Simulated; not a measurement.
The vanadium ion V³⁺ in the configuration [Ar] 3d2. Method: scalar-relativistic Kohn-Sham, exchange-only PBE, spin-unpolarised, spherical densities, point nucleus; computed with the in-house radial solver.

```
Z 23
configuration [Ar] 3d2
relativity scalar-relativistic
functional pbe,
spin unpolarised
nucleus point
c 137.035999084
```

Wanted: the radial probability densities P² of 3d, 2p and 3p.

2p: outer maximum at 0.208 bohr, ⟨r⟩ = 0.274 bohr, 0 nodes, eigenvalue −536.9 eV; 3p: outer maximum at 0.838 bohr, ⟨r⟩ = 0.995 bohr, 1 node, eigenvalue −76.0 eV; 3d: outer maximum at 0.853 bohr, ⟨r⟩ = 1.19 bohr, 0 nodes, eigenvalue −35.8 eV.

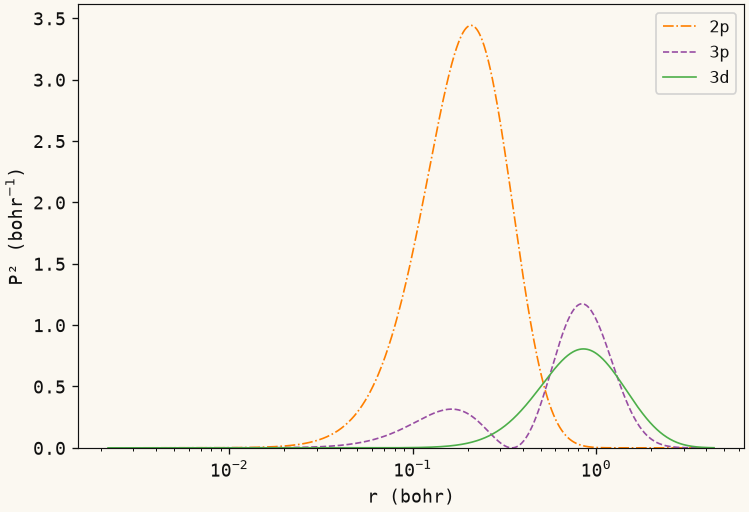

Run time: the run behind this took 0.07 s (wall time) on one thread (processor not recorded).
